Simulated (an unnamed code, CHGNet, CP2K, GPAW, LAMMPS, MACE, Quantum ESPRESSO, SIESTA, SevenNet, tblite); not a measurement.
**Glassy 69SiO2-19Al2O3-6SrO-6Li2O (mol %) (106 atoms): other programs against plane waves**

One geometry of glassy 69SiO2-19Al2O3-6SrO-6Li2O (mol %) (106 atoms) is solved by several programs and methods. How far do their forces lie from a plane-wave PBE run?

Results are calculated, not measured.

**1. The cell**

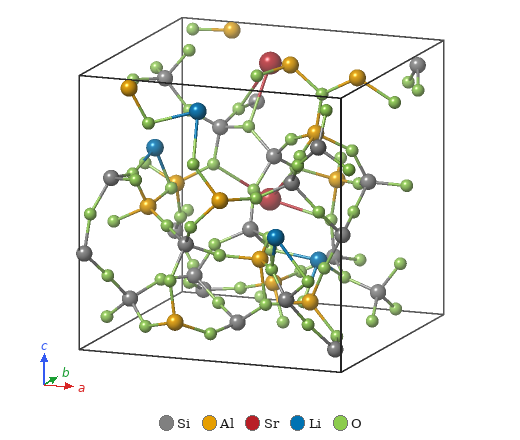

The cell (silicon grey, aluminium orange, strontium red, lithium blue, oxygen green). Bonds to atoms that aren't drawn are left out. Some periodic images of atoms are drawn too.

The cell holds 106 atoms (22 Si, 12 Al, 2 Sr, 4 Li and 66 O), with edges of 11.66, 11.66 and 11.66 Å. Recipe: 106 atoms (22 Si, 12 Al, 2 Sr, 4 Li, 66 O) placed at random at 2.31 g/cm³, melted at 4000 K for 10 ps at fixed volume with the Morse and Coulomb pair potential with partial charges (Pedone, Malavasi, Menziani, Cormack and Segre, J. Phys. Chem. B 110, 11780 (2006)). Quenched from 4000 K to 300 K at 50 K/ps and fixed volume, held 5 ps. The density is 2.31 g/cm³.

**2. The reference input**

Quantum ESPRESSO 7.5: Kohn-Sham DFT, PBE, SSSP efficiency 1.3.0 pseudopotentials, plane waves. Its input, pw.in:

```
&control
  calculation = 'scf'
  pseudo_dir = './pseudo'
  outdir = './tmp'
  disk_io = 'none'
  tprnfor = .true.
  tstress = .true.
/
&system
  ibrav = 0
  nat = 106
  ntyp = 5
  ecutwfc = 60
  ecutrho = 480
  nosym = .true.
  occupations = 'smearing'
  smearing = 'fd'
  degauss = 0.003675
/
&electrons
  conv_thr = 5.3e-07
  electron_maxstep = 100
  mixing_beta = 0.4
  mixing_mode = 'plain'
  diagonalization = 'david'
/
ATOMIC_SPECIES
Si 28.085 Si.upf
Al 26.982 Al.upf
Sr 87.620 Sr.upf
Li 6.940 Li.upf
O 15.999 O.upf
CELL_PARAMETERS angstrom
11.65850 0.00000 0.00000
0.00000 11.65850 0.00000
0.00000 0.00000 11.65850
ATOMIC_POSITIONS crystal
Si 0.28986 0.98696 0.72095
Si 0.46497 0.47897 0.37632
Si 0.86756 0.60227 0.55702
Si 0.07645 0.11462 0.60846
[... 100 atom lines left out ...]
O 0.88562 0.82306 0.04812
O 0.73590 0.48776 0.89022
K_POINTS gamma
```

```console
$ OMP_NUM_THREADS=1 mpirun -np 4 pw.x -in pw.in > output.txt
```

Run time: 4.8 min. Hardware: 4 MPI ranks of Arm Neoverse V2, shared host; peak memory 5.3 GiB; 19 min of CPU time.

It converged with an r.m.s. force component of 1.3 eV/Å and a pressure of 1.9 GPa.

Its highest filled and lowest empty levels lie 2.92 eV apart on its k-points.

**3. What was run beside it**

- CHGNet: machine-learned potential, published weights.
- CP2K 2026.2: Gaussian basis with GTH pseudopotentials and a plane-wave density; labels give functional, basis (MOLOPT sets; SR short-range, UZH the newer set with its own potentials), grid cutoff/relative cutoff and solver (OT: orbital transformation; TRS4, TC2, SIGN: linear-scaling purification with its sparsity filter), or its built-in tight binding.
- GPAW 26.7.0: PAW with atomic orbitals (LCAO), plane waves or a real-space grid of spacing h.
- MACE: machine-learned potential, published weights.
- Quantum ESPRESSO 7.5: plane waves; labels (QE) give functional, pseudopotential set and cutoffs of waves/density.
- SIESTA 5.4.2: numerical atomic orbitals, whose automatically made sets are far from complete, with PseudoDojo norm-conserving potentials that we converted to its format (checked against plane waves on the same files for H, C, O, Si, Ge and Ca alone); labels give functional, basis size, energy shift and mesh cutoff.
- SevenNet: machine-learned potential, published weights.
- tblite 0.8.0: extended tight binding, driven from Python.

All use the same cell and atoms, and the electronic-structure runs the same k-mesh.

**4. All runs compared**

Differences are against the reference: forces as r.m.s. over components, share as that over the reference's r.m.s. force, slope as the fitted ratio of a run's forces to the reference's.

| run | Δ force, r.m.s. (meV/Å) | share (%) | slope | Δ pressure (GPa) | Δ gap (eV) | cores | CPU time | memory (GiB) |
| --- | --- | --- | --- | --- | --- | --- | --- | --- |
| reference | - | - | - | - | - | 4 | 19 min | 5.3 |
| CHGNet r2SCAN potential | 329 | 24.9 | 0.800 | -4.04 | - | 1 | - | - |
| CP2K GFN1-xTB, OT DIIS | 2988 | 225 | 1.158 | -125 | - | 1 | - | - |
| CP2K LDA, DZVP-MOLOPT-SR, 600/50 Ry, OT DIIS | 215 | 16.2 | 0.895 | -6.27 | -0.202 | 4 | - | - |
| CP2K PBE, DZVP-MOLOPT-SR, 420/50 Ry, OT DIIS (coarse) | 127 | 9.58 | 0.974 | -0.109 | -0.0828 | 4 | - | - |
| CP2K PBE, DZVP-MOLOPT-SR, 600/50 Ry, OT DIIS | 100 | 7.55 | 0.973 | -0.143 | -0.0785 | 4 | - | - |
| CP2K PBE, DZVP-MOLOPT-SR, 600/50 Ry, diagonalisation | 100 | 7.55 | 0.973 | -0.143 | -0.0783 | 4 | - | - |
| CP2K PBE, SZV-MOLOPT-SR, 600/50 Ry, OT DIIS (coarse) | 921 | 69.5 | 1.334 | 16.5 | -0.951 | 2 | - | - |
| CP2K PBE, SZV-MOLOPT-SR, 600/50 Ry, TRS4 filter 1e-03, SCF 1e-04 (coarse) | 932 | 70.3 | 1.338 | 17.3 | - | 2 | - | - |
| CP2K PBE, SZV-MOLOPT-SR, 600/50 Ry, TRS4 filter 1e-04, SCF 1e-05 (coarse) | 926 | 69.8 | 1.334 | 16.6 | - | 2 | - | - |
| CP2K PBE, SZV-MOLOPT-SR, 600/50 Ry, TRS4 filter 1e-06, SCF 1e-06 (coarse) | 928 | 70.0 | 1.337 | 16.5 | - | 2 | - | - |
| GPAW PBE, LCAO dzp, h 0.18 Å | 283 | 21.4 | 1.131 | - | -0.121 | 2 | - | - |
| GPAW PBE, LCAO dzp, h 0.28 Å (coarse) | 2032 | 153 | 1.193 | - | -0.146 | 1 | - | - |
| MACE MP-0b2 small potential | 122 | 9.21 | 0.957 | -0.102 | - | 1 | - | - |
| QE PBE, sssp-1.3.0-efficiency, 20/160 Ry (coarse) | 302 | 22.8 | 1.153 | -149 | -0.483 | 2 | 3.2 min | 1.1 |
| SIESTA PBE, DZ, shift 0.01 Ry, mesh 500 Ry (coarse) | 777 | 58.6 | 1.312 | 11.4 | -0.125 | 2 | - | - |
| SIESTA PBE, DZP, shift 0.01 Ry, mesh 500 Ry | 305 | 23 | 1.138 | 4.31 | -0.0135 | 4 | - | - |
| SIESTA PBE, DZP, shift 0.01 Ry, mesh 700 Ry | 305 | 23.0 | 1.138 | 4.31 | -0.0135 | 4 | - | - |
| SIESTA PBE, DZP, shift 0.04 Ry, mesh 500 Ry (coarse) | 319 | 24.1 | 1.089 | -3.37 | -0.195 | 2 | - | - |
| SevenNet l3i5 potential | 66.4 | 5.01 | 0.975 | -0.269 | - | 1 | - | - |
| tblite IPEA1-xTB | 592 | 44.6 | 0.764 | -2.07 | - | 1 | - | - |

Rows marked coarse were listed beforehand as settings not expected to be converged; some can still land near the reference.

Runs without a result: tblite GFN2-xTB (not converged).

CPU time is summed over cores on shared hosts, so it is rough.

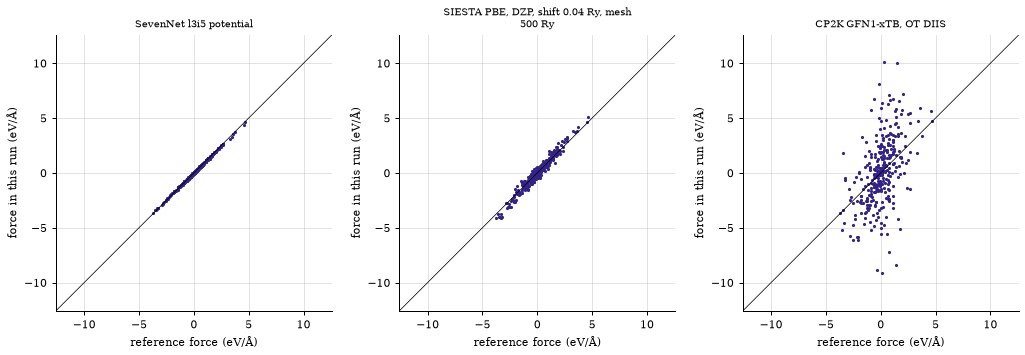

Force components against those of the reference; the line marks equality. Points beyond the frame are left out.

**5. What came out**

Forces lie from 5.0 % (SevenNet l3i5 potential) to 225 % (CP2K GFN1-xTB, OT DIIS) of the reference's r.m.s. force of 1.3 eV/Å away from it. The PBE runs in local orbitals, coarse settings apart, differ by 7.5 % (CP2K PBE, DZVP-MOLOPT-SR, 600/50 Ry, OT DIIS) to 23 % (SIESTA PBE, DZP, shift 0.01 Ry, mesh 700 Ry); basis, grid and potentials can all enter. Tight binding differs by 45 % (tblite IPEA1-xTB) to 225 % (CP2K GFN1-xTB, OT DIIS); it is another model, with fitted parameters of its own, and the xTB methods hold dispersion. Machine-learned potentials differ by 5.0 % (SevenNet l3i5 potential) to 25 % (CHGNet r2SCAN potential); they were trained on other programs' data, some at another functional.

Rows with another functional or a dispersion term differ by 16 % (CP2K LDA, DZVP-MOLOPT-SR, 600/50 Ry, OT DIIS), which mixes the change of model with differences of basis and potentials. IPEA1-xTB was fitted to ionisation energies and electron affinities, not to forces or charges. Runs with settings chosen to be coarse differ by 9.6 % (CP2K PBE, DZVP-MOLOPT-SR, 420/50 Ry, OT DIIS) to 153 % (GPAW PBE, LCAO dzp, h 0.28 Å), their programs' other errors included. QE PBE, sssp-1.3.0-efficiency, 20/160 Ry stiffens the forces by a factor of 1.15 while following their directions (correlation 0.990). From CP2K PBE, DZVP-MOLOPT-SR, 420/50 Ry, OT DIIS to the finer CP2K PBE, DZVP-MOLOPT-SR, 600/50 Ry, diagonalisation the share falls from 9.6 to 7.5 %. From GPAW PBE, LCAO dzp, h 0.28 Å to the finer GPAW PBE, LCAO dzp, h 0.18 Å the share falls from 153 to 21 %. Pressures at PBE, coarse settings apart, lie -0.14 to +4.31 GPa from the reference's. Gaps at PBE, coarse settings apart, lie -0.12 to -0.01 eV from the reference's. A pressure off by over 25 GPa (CP2K GFN1-xTB, OT DIIS and QE PBE, sssp-1.3.0-efficiency, 20/160 Ry) is no usable stress for this cell.

Caveats: Periodic xTB results under one method name differ between programs and library versions. The potentials hold different valence shells: 552 electrons in the reference, 544 in GPAW; this bears on differences. The reference's pressure holds the uncorrected Pulay stress of its 60 Ry basis, so small pressure differences may be the reference's own error. Machine-learned potentials mimic data converged in k, so the reference's own k-point error enters their differences. The quench rate of 50 K/ps is many orders above laboratory rates, so the cell is likely richer in defects and strain than a real sample. The network of bonds at the start is that of the classical potential that made the cell, and needn't be the one that DFT or experiment would give. The reference's stress is far from hydrostatic: its diagonal is 3.1, -0.1, 2.5 GPa, compression counted positive. The electronic-structure runs sample only Γ, in a cell whose shortest periodic width is 12 Å. Where levels are smeared, the DFT runs use Fermi–Dirac occupations at 580 K (0.05 eV), and energies are free energies. The reference's cutoffs and mesh weren't converged further here.

[Logs are printed without paths, hosts, clocks, repeated set-up lines and the standing remarks that a program may print on its own settings, such as how far it seeks lower states.]

[Hosts, paths, dates, database ids (printed as entryN), source tags and the programs' standing remarks are cut or masked in the printed files.]

[Cells were taken only where this reference lay near another plane-wave run.]
